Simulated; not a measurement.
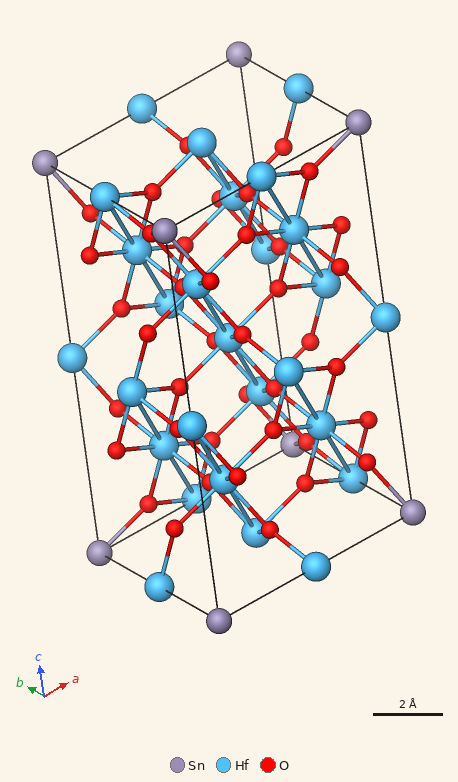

**Figure 1.** The input geometry (ball-and-stick view of the cell of the calculation, seen slightly off an axis). An atom can appear more than once, as a periodic image.

# Single-point calculation, with input and output: Hf15SnO32 (charge +1) (part 1 of 2)

Hf15SnO32 (defect cell, 48 atoms in the cell, total charge +1), computed with DFT PBE, scalar-relativistic, plane waves, PAW, spin-polarised.

The structure derives from a Materials Project entry.

Input file:
```yaml
crystal:
  lattice:
    - [-4.813533, -4.813533, 3.205415]
    - [-4.813533, 4.813533, 3.205415]
    - [-9.627066, 0.0, -6.410831]
  atoms:
    - { symbol: Sn, position: [-0.000297069, 0.0003945373, -0.0002996537], spin: 0.2 }
    - { symbol: Hf, position: [0.2506529714, 0.2499217831, 0.7500962455] }
    - { symbol: Hf, position: [0.4996989259, 0.5004614887, -0.0002179443] }
    - { symbol: Hf, position: [0.4995284352, 0.499865962, 0.4996940414] }
    - { symbol: Hf, position: [0.7483515431, 0.7503331754, 0.2496589178] }
    - { symbol: Hf, position: [0.7496573583, 0.7502713524, 0.74979032] }
    - { symbol: Hf, position: [-0.0003951728, 5.9411e-05, 0.4997865289] }
    - { symbol: Hf, position: [0.2497641487, 0.2498160874, 0.2495999898] }
    - { symbol: Hf, position: [0.7514592588, 0.2501714952, 0.7499176122] }
    - { symbol: Hf, position: [-0.0005152566, 0.5000766156, 0.4997487124] }
    - { symbol: Hf, position: [0.2493092622, 0.7498539783, 0.7501945445] }
    - { symbol: Hf, position: [0.2475063879, 0.7501686872, 0.249529059] }
    - { symbol: Hf, position: [0.4998812335, 9.85124e-05, -0.0001253416] }
    - { symbol: Hf, position: [0.4995245012, 0.0001099729, 0.4998140024] }
    - { symbol: Hf, position: [0.7500647585, 0.2502491822, 0.249231594] }
    - { symbol: Hf, position: [-0.0003164116, 0.5004355437, -0.0001806022] }
    - { symbol: O, position: [0.6728266228, 0.4788838007, 0.8256153353] }
    - { symbol: O, position: [0.9229750848, 0.7286583698, 0.5756755613] }
    - { symbol: O, position: [0.1727356007, 0.9776479242, 0.8264505975], spin: 0.2 }
    - { symbol: O, position: [0.1728427407, 0.9785614325, 0.325872236] }
    - { symbol: O, position: [0.4238247122, 0.2287534818, 0.0758477843] }
    - { symbol: O, position: [0.4231317839, 0.2284852203, 0.5761079448] }
    - { symbol: O, position: [0.6728344168, 0.4792550881, 0.3256615854] }
    - { symbol: O, position: [0.923781645, 0.7296910436, 0.0748750751], spin: 0.2 }
    - { symbol: O, position: [0.772721036, 0.0759477078, 0.9242800295], spin: 0.2 }
    - { symbol: O, position: [0.0222452555, 0.3266266132, 0.6735373318] }
    - { symbol: O, position: [0.2712724939, 0.5758681354, 0.9235112028] }
    - { symbol: O, position: [0.2708334049, 0.5771594086, 0.42348531] }
    - { symbol: O, position: [0.5192606912, 0.8263071819, 0.1735412681] }
    - { symbol: O, position: [0.5209474011, 0.8266983739, 0.6736549452] }
    - { symbol: O, position: [0.7710602156, 0.0765086967, 0.4234343515] }
    - { symbol: O, position: [0.0207357005, 0.3274201347, 0.1739278315] }
    - { symbol: O, position: [0.4800292812, 0.1731871477, 0.8259008989] }
    - { symbol: O, position: [0.7282817998, 0.4234838368, 0.5759954097] }
    - { symbol: O, position: [0.9787114076, 0.6721703428, 0.8252421314] }
    - { symbol: O, position: [0.9770028144, 0.6733638098, 0.325783982] }
    - { symbol: O, position: [0.2268065068, 0.92470897, 0.075122564], spin: 0.2 }
    - { symbol: O, position: [0.2279931853, 0.9239011573, 0.5760783359] }
    - { symbol: O, position: [0.478337754, 0.1732284866, 0.3257819103] }
    - { symbol: O, position: [0.7279174968, 0.4252801147, 0.0761119191] }
    - { symbol: O, position: [0.8259991304, 0.0217821601, 0.6735493598] }
    - { symbol: O, position: [0.0763507988, 0.271484914, 0.4236875675] }
    - { symbol: O, position: [0.3265956637, 0.5206851062, 0.6739950062] }
    - { symbol: O, position: [0.3257318227, 0.5213434116, 0.1737770683] }
    - { symbol: O, position: [0.5763491476, 0.7716276378, 0.9235968444] }
    - { symbol: O, position: [0.5761388361, 0.7717687438, 0.4232888799] }
    - { symbol: O, position: [0.8260373677, 0.0228854611, 0.1728165405], spin: 0.2 }
    - { symbol: O, position: [0.0754152035, 0.2708970784, 0.9245610687], spin: 0.2 }
magnetization:
  spin_polarized: true
total_charge: 1
basis:
  ecutwfc: 420
  fft_grid_basis: typed
kpoints:
  mp_grid: { grid: [2, 2, 1] }
hamiltonian:
  xc: pbe
  pseudopotentials: { kind: paw }
scf:
  occupations: { method: gaussian, width: 0.05 }
output:
  forces: true
  stress: false
  eigenvalues: true
  bader: true
  write_density: true
  volumetric_format: npy
  populations: true
```

Run as:
```bash
dft run input.yaml --threads 4 --pin off --max-ram 10240MiB --backend cpu --events-out ev --progress --plain --runs-dir out
```

What the program printed:
```
Engine: dft, x86_64-unknown-linux-gnu
Pseudopotentials: kind: paw
Pseudopotential: Sn, paw, valence charge 14, recommended cutoff 420 eV (normal), Sn.paw
Pseudopotential: Hf, paw, valence charge 26, recommended cutoff 420 eV (normal), Hf.paw
Pseudopotential: O, paw, valence charge 6, recommended cutoff 420 eV (normal), O.paw
Functional definition: PBE
  parameter kappa = 0.804
  parameter beta = 0.06672455060314922
  exchange = pbe_x(kappa = kappa, mu = beta*pi^2/3)
  correlation = pbe_c(beta = beta)
Crystal: 48 atoms, lattice volume = 594.158 Å³
Basis set: ecut = 420 eV, 11539 PW (Γ), exchange–correlation on 108×108×160 points (8 copies of the dense FFT grid, shifted against one another)
Bands: 358, of which v1, the nominal top of the filled ones, is band 298 counted from 1 (297 counted from 0)
Symmetry: 1 space group operations
Space group: P1 (ITA 1), of the structure as read, at distance tolerance 8.4e-5 Å
Magnetic group: BNS 1.1 (UNI 1), of the structure as read, at distance tolerance 8.4e-5 Å
k-points: 4
Non-local potential: Sn, projectors of the file, l = 0: 2, l = 1: 2, l = 2: 2, l = 3: 2
Non-local potential: Hf, projectors of the file, l = 0: 3, l = 1: 2, l = 2: 2, l = 3: 3
Non-local potential: O, projectors of the file, l = 0: 2, l = 1: 2, l = 2: 1
PAW form: soft (Blöchl's): semilocal exchange-correlation on the pseudo side does not see the compensation charge
PAW one-centre angular grid: Sn, 590 points (default); XC on 64 Gauss nodes
PAW one-centre angular grid: Hf, 590 points (default); XC on 64 Gauss nodes
PAW one-centre angular grid: O, 110 points (default); XC on 64 Gauss nodes
Initial density: superposition of atomic densities (chi_scale 0.1, normalization cell, long waves kept (reshape's long-wave potential 0.52 eV rms))
Starting moments: Σ|m| = 1.4 μB on 7 of 48 sites
Initial wavefunctions: pseudopotential atomic-orbital guess
Functional: x = pbe(κ = 0.804, μ = 0.2195149727645171), c = pbe(β = 0.06672455060314922)
SCF iter   1: F=—  HF=-260112.142912 eV  |F-HF|=—  |Δ(HF+E_count)|=         —  Δρ=4.94e-2 (↑4.94e-2 ↓4.91e-2)  dr2=9.36e1  dr2_m=6.08e-2  M=1.000 μB ∫|m|=1.129 μB  β_m=0.30  ethr=3.10e-3  ⟨swp⟩=5.0  Hψ=8538  notcnv=0  defer=116
Mixer restart at iter 1: flushing history
preconditioner: auto → Kerker (q_TF=auto, 2.729 Å⁻¹)  [metal: Δε(μ)=0.012 eV  Ē_g=18.745 eV  σ=0.050 eV  W_gap=0.14  n_scr=206 (ndim 8)  ℏωp=36.2 eV  f_vac=0.003  D(μ)=12.92/eV (n_scr^D=76)]
spin=Collinear: Kerker preconditioning applied to the charge; magnetization (m = ρ↑ − ρ↓) channel mixes plain (no charge-response kernel on spin).
SCF iter   2: F=—  HF=-260099.309181 eV  |F-HF|=—  |Δ(HF+E_count)|=    1.28e1  Δρ=3.29e-2 (↑3.27e-2 ↓3.29e-2)  dr2=4.99e1  dr2_m=5.26e-2  M=1.000 μB ∫|m|=1.117 μB  β_m=0.54  ethr=3.10e-3  ⟨swp⟩=2.0  Hψ=4573  notcnv=0  defer=436
preconditioner: auto → Resta (q_TF=auto, 2.729 Å⁻¹)  ε∞=4.9  [insulator: Δε(μ)=0.076 eV  Ē_g=18.374 eV  σ=0.050 eV  W_gap=0.72  n_scr=206 (ndim 8)  ℏωp=36.2 eV  f_vac=0.003  D(μ)=5.24/eV (n_scr^D=20)  ε∞_Penn≈4.9]
spin=Collinear: Resta preconditioning applied to the charge; magnetization (m = ρ↑ − ρ↓) channel mixes plain (no charge-response kernel on spin).
SCF iter   3: F=—  HF=-260093.561207 eV  |F-HF|=—  |Δ(HF+E_count)|=    5.75e0  Δρ=1.36e-2 (↑1.20e-2 ↓1.36e-2)  dr2=6.28e0  dr2_m=5.07e-2  M=0.504 μB ∫|m|=0.656 μB  β_m=0.59  ethr=3.10e-3  ⟨swp⟩=3.0  Hψ=5562  notcnv=0  defer=424
SCF iter   4: F=—  HF=-260094.258840 eV  |F-HF|=—  |Δ(HF+E_count)|=   6.98e-1  Δρ=7.83e-3 (↑5.89e-3 ↓7.83e-3)  dr2=6.85e-1  dr2_m=5.24e-2  M=0.345 μB ∫|m|=0.469 μB  β_m=0.66  ethr=1.05e-3  ⟨swp⟩=3.0  Hψ=5757  notcnv=0  defer=424
SCF iter   5: F=—  HF=-260094.457783 eV  |F-HF|=—  |Δ(HF+E_count)|=   1.99e-1  Δρ=3.76e-3 (↑2.61e-3 ↓3.76e-3)  dr2=1.89e-1  dr2_m=1.10e-2  M=0.257 μB ∫|m|=0.343 μB  β_m=0.73  ethr=1.15e-4  ⟨swp⟩=2.0  Hψ=5216  notcnv=0  defer=424
SCF iter   6: F=—  HF=-260094.497210 eV  |F-HF|=—  |Δ(HF+E_count)|=   3.94e-2  Δρ=2.28e-3 (↑2.12e-3 ↓2.28e-3)  dr2=1.18e-1  dr2_m=4.29e-4  M=0.189 μB ∫|m|=0.246 μB  β_m=0.61  ethr=3.18e-5  ⟨swp⟩=2.0  Hψ=5244  notcnv=0  defer=424
SCF iter   7: F=—  HF=-260094.483587 eV  |F-HF|=—  |Δ(HF+E_count)|=   1.36e-2  Δρ=8.21e-4 (↑6.75e-4 ↓8.21e-4)  dr2=1.44e-2  dr2_m=1.72e-4  M=0.196 μB ∫|m|=0.242 μB  β_m=0.69  ethr=1.98e-5  ⟨swp⟩=2.0  Hψ=4411  notcnv=0  defer=424
SCF iter   8: F=—  HF=-260094.489271 eV  |F-HF|=—  |Δ(HF+E_count)|=   5.68e-3  Δρ=3.30e-4 (↑3.09e-4 ↓3.30e-4)  dr2=2.36e-3  dr2_m=6.96e-5  M=0.168 μB ∫|m|=0.209 μB  β_m=0.75  ethr=2.43e-6  ⟨swp⟩=2.0  Hψ=5312  notcnv=0  defer=424
SCF iter   9: F=—  HF=-260094.491288 eV  |F-HF|=—  |Δ(HF+E_count)|=   2.02e-3  Δρ=1.66e-4 (↑1.66e-4 ↓1.66e-4)  dr2=4.85e-4  dr2_m=4.26e-5  M=0.143 μB ∫|m|=0.176 μB  β_m=0.67  ethr=3.97e-7  ⟨swp⟩=2.0  Hψ=5246  notcnv=0  defer=424
SCF iter  10: F=—  HF=-260094.491251 eV  |F-HF|=—  |Δ(HF+E_count)|=   3.68e-5  Δρ=1.07e-4 (↑1.07e-4 ↓9.75e-5)  dr2=1.12e-4  dr2_m=3.23e-5  M=0.129 μB ∫|m|=0.159 μB  β_m=0.81  ethr=8.16e-8  ⟨swp⟩=2.0  Hψ=5220  notcnv=0  defer=424
SCF iter  11: F=—  HF=-260094.491325 eV  |F-HF|=—  |Δ(HF+E_count)|=   7.43e-5  Δρ=9.93e-5 (↑7.32e-5 ↓9.93e-5)  dr2=8.57e-5  dr2_m=2.12e-5  M=0.111 μB ∫|m|=0.136 μB  β_m=0.82  ethr=1.88e-8  ⟨swp⟩=2.0  Hψ=4726  notcnv=0  defer=424
SCF iter  12: F=—  HF=-260094.491341 eV  |F-HF|=—  |Δ(HF+E_count)|=   1.59e-5  Δρ=6.62e-5 (↑6.62e-5 ↓6.25e-5)  dr2=2.97e-5  dr2_m=1.59e-5  M=0.097 μB ∫|m|=0.119 μB  β_m=0.91  ethr=1.44e-8  ⟨swp⟩=2.0  Hψ=4707  notcnv=0  defer=424
SCF iter  13: F=—  HF=-260094.491359 eV  |F-HF|=—  |Δ(HF+E_count)|=   1.75e-5  Δρ=5.75e-5 (↑5.75e-5 ↓4.30e-5)  dr2=1.56e-5  dr2_m=9.77e-6  M=0.077 μB ∫|m|=0.095 μB  β_m=0.91  ethr=4.99e-9  ⟨swp⟩=2.0  Hψ=4726  notcnv=0  defer=424
SCF iter  14: F=—  HF=-260094.491369 eV  |F-HF|=—  |Δ(HF+E_count)|=   1.02e-5  Δρ=4.12e-5 (↑3.42e-5 ↓4.12e-5)  dr2=1.01e-5  dr2_m=4.82e-6  M=0.055 μB ∫|m|=0.068 μB  β_m=0.95  ethr=2.63e-9  ⟨swp⟩=2.1  Hψ=4747  notcnv=0  defer=424
SCF iter  15: F=—  HF=-260094.491377 eV  |F-HF|=—  |Δ(HF+E_count)|=   8.30e-6  Δρ=3.02e-5 (↑3.02e-5 ↓2.99e-5)  dr2=1.09e-5  dr2_m=2.40e-6  M=0.039 μB ∫|m|=0.048 μB  β_m=0.83  ethr=1.71e-9  ⟨swp⟩=2.0  Hψ=4857  notcnv=0  defer=424
SCF iter  16: F=—  HF=-260094.491381 eV  |F-HF|=—  |Δ(HF+E_count)|=   3.85e-6  Δρ=1.07e-5 (↑1.02e-5 ↓1.07e-5)  dr2=1.41e-6  dr2_m=2.61e-7  M=0.013 μB ∫|m|=0.016 μB  β_m=0.81  ethr=1.71e-9  ⟨swp⟩=2.0  Hψ=4938  notcnv=0  defer=424
SCF iter  17: F=—  HF=-260094.491382 eV  |F-HF|=—  |Δ(HF+E_count)|=   6.95e-7  Δρ=5.72e-6 (↑5.72e-6 ↓5.67e-6)  dr2=6.96e-7  dr2_m=2.80e-8  M=0.004 μB ∫|m|=0.005 μB  β_m=0.80  ethr=2.37e-10  ⟨swp⟩=2.4  Hψ=4746  notcnv=0  defer=424
SCF iter  18: F=—  HF=-260094.491382 eV  |F-HF|=—  |Δ(HF+E_count)|=   2.14e-7  Δρ=2.42e-6 (↑2.42e-6 ↓2.29e-6)  dr2=1.28e-7  dr2_m=2.96e-9  M=0.001 μB ∫|m|=0.001 μB  β_m=0.82  ethr=1.17e-10  ⟨swp⟩=2.0  Hψ=4726  notcnv=0  defer=424
SCF iter  19: F=-260094.491382 eV  HF=-260094.491382 eV  |F-HF|=7.62e-8  |Δ(HF+E_count)|=   3.51e-8  Δρ=2.21e-6 (↑2.01e-6 ↓2.21e-6)  dr2=9.84e-8  dr2_m=2.55e-10  M=0.000 μB ∫|m|=0.001 μB  ethr=1.68e-11  ⟨swp⟩=11.9  Hψ=15573  notcnv=0
SCF 1 converged in 19 iterations: F = -260094.491382 eV  dr2 = 9.84e-8
  greatest PAW one-centre occupation: 0.999 electrons in one spin orbital (limit 2), on the Hf atom at site 1 (counted from 0), in its partial waves of l = 0
```

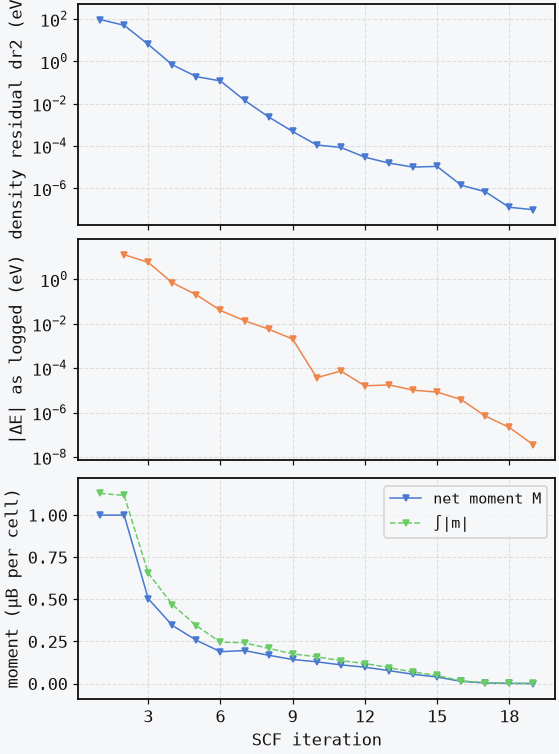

**Figure 2.** Convergence of the self-consistent field: density residual dr2, size of the energy change and magnetic moment against the SCF iteration. The residual falls almost steadily, with no more than small rises. The net moment goes from 1.0 to 0.0 μB per cell, and ∫|m| falls to zero.

```
WARN: the starting moments were not kept: the SCF closed with an absolute magnetisation of 5.2e-4 μB, where they sum to 1.4 μB in size (7 sites). That is at most 0.1 of that sum. Measured as dr2_m measures the in/out step, that magnetisation stands 1.3e-8 eV from none, at or under the dr2_threshold of 1.0e-7 eV: it is no larger than a step whose dr2_m would equal this threshold. The system may hold no moment; this SCF shows only that its start led to no more than that. To try another start: raise the starting moments (crystal.atoms[].spin, magnetization.per_species, magnetization.initial_magnetization, or on a non-collinear deck that types none of these the spinor_matrix: blocks that start its atoms; where the total moment is fixed, keep their sum and leave initial_magnetization as it is; typed ones take the place of any that the run laid by itself, positive ones on a crystal's lanthanoids without a Hubbard term where scf.initial_density.shell_occupations: [] is typed) or, if the notice of its spin-set hold's release reads "site moments contracting" or "site moments show no strong build", lengthen the hold (scf.mixing.spin_hold: { on: { confirm: 4 } }). Each may lead to a state that holds a moment. A second SCF, from the converged charge density, with the starting moments and any scf.initial_density.shell_occupations laid on it anew, would have followed, and was not run: the deck does not ask for one (magnetization.retry_lost_moments is false, the default). To let it run, set magnetization.retry_lost_moments: true and run the deck again, where that key's refused combinations let it; where memory then withholds it, that run's warning says so.
SCF converged after 19 iterations
Magnetization: 0.0004 μB (297.5002 up, 297.4998 down)
Absolute magnetization: 0.0005 μB (∫|ρ↑−ρ↓|, with the PAW one-centre terms)
Spin contamination: 0.0000 ħ² per cell (⟨S²⟩ above its minimum at these occupations)
Per-site moments (μB) at R_I (Å): [(-4.96806630591139e-7, 0.8491571906588125), (-9.2968203747246e-7, 0.8563598758209997), (-6.683454757890284e-7, 0.8551896525261077), (-6.186373330532832e-7, 0.8561876703797089), (-9.05635726693063e-7, 0.8558269947902974), (-8.659561825901643e-7, 0.8550962394265643), (-1.0472706265964252e-6, 0.8555535409094861), (-8.765841973820054e-7, 0.8556279350516953), (-8.603787086874263e-7, 0.8548362758201676), (-8.215223756284646e-7, 0.8550731933589658), (-9.781445913026183e-7, 0.8537859751747566), (-8.384498271409183e-7, 0.8552934243778961), (-8.741241429674908e-7, 0.8554075837650481), (-8.201094482000669e-7, 0.8555229313832496), (-9.853603390009427e-7, 0.8530252195017374), (-1.0938783946142331e-6, 0.8545312564977664), (1.0114324158283258e-5, 0.8548362758201676), (1.490696029307759e-5, 0.8550731933589658), (1.9110484058573923e-5, 0.8537859751747566), (1.4975777018110297e-5, 0.8557240063508758), (1.1033506221969885e-5, 0.8554075837650481), (1.0967490714270901e-5, 0.8555229313832496), (1.0394429105189025e-5, 0.8571441413717892), (1.7024895665983537e-5, 0.8545312564977664), (1.4792522558043115e-5, 0.8491571906588125), (1.4660704970636031e-5, 0.8563598758209997), (1.0799681947425897e-5, 0.8556050789688545), (1.0394398364438243e-5, 0.8561876703797089), (1.0739407120411456e-5, 0.8567282798124952), (1.1043947675254228e-5, 0.8560175177627594), (1.6221602760908e-5, 0.856162041212681), (1.701373097728911e-5, 0.8556279350516953), (1.1181463251947235e-5, 0.8569646568736796), (1.0518491800647182e-5, 0.8566052161602106), (1.6913574643092295e-5, 0.8550962394265643), (1.4278357530143025e-5, 0.8558269947902974), (1.44028913830091e-5, 0.8495044351276381), (1.590368842411376e-5, 0.8555535409094861), (1.1255086864102044e-5, 0.8557658507401311), (1.096301824117572e-5, 0.8551896525261077), (1.522764098408788e-5, 0.8557874021791297), (1.5180749280714954e-5, 0.8554797659483536), (1.0321140209249432e-5, 0.856715374069903), (9.901818768187636e-6, 0.8552934243778961), (1.0807081303113808e-5, 0.855746226101614), (1.0889169103255557e-5, 0.8560779746368771), (1.8884455241714206e-5, 0.8530252195017374), (1.723895517829149e-5, 0.8555215148606264)]
Free energy (F): -260094.491382 eV
Harris-Foulkes:  -260094.491382 eV  (|F-HF|=7.62e-8)
Internal energy: -260094.469716 eV  (E = F + TS)
E sigma→0 (E₀):  -260094.480549 eV
Entropy (-TS):   -0.021665 eV (-0.451 meV/atom)
Fermi energy:    12.083157 eV
--- Per-component energies (eV) ---
  E_band       = -895.270774
  E_kinetic    = 12112.915405
  E_local      = -99537.191213  (includes V_loc(G=0)·N_el)
  E_nonlocal   = -17130.630140
  E_hartree    = 45454.627249
  E_xc         = -7232.648793
  E_vxc        = -7087.065198  (∫ρ·V_xc dr)
  E_paw        = -113125.607302  (= ΣΔE_a)
  E_vpaw       = 19837.358389  (= ΣTr[D̂ρ^β])
  E_aug_tail   = 0.080212  (compensation charges beyond the density's cutoff)
  E_ewald      = -80636.015133
  E_smearing   = -0.021665  (= −TS)
  E_closure    = 0.000000  (closes the sum)
  E_deformation_potential = 21.467748  (in the stress; not in F)
  Σ components = -260094.491382   (vs F -260094.491382, Δ=0.00e0)
```

Run time: the run behind this (48 atoms in its input) took 2.5 min of wall time on 4 threads of Intel Xeon Platinum 8488C (Sapphire Rapids), with a peak memory of 4.1 GiB. The host was shared, and the program was a development build.
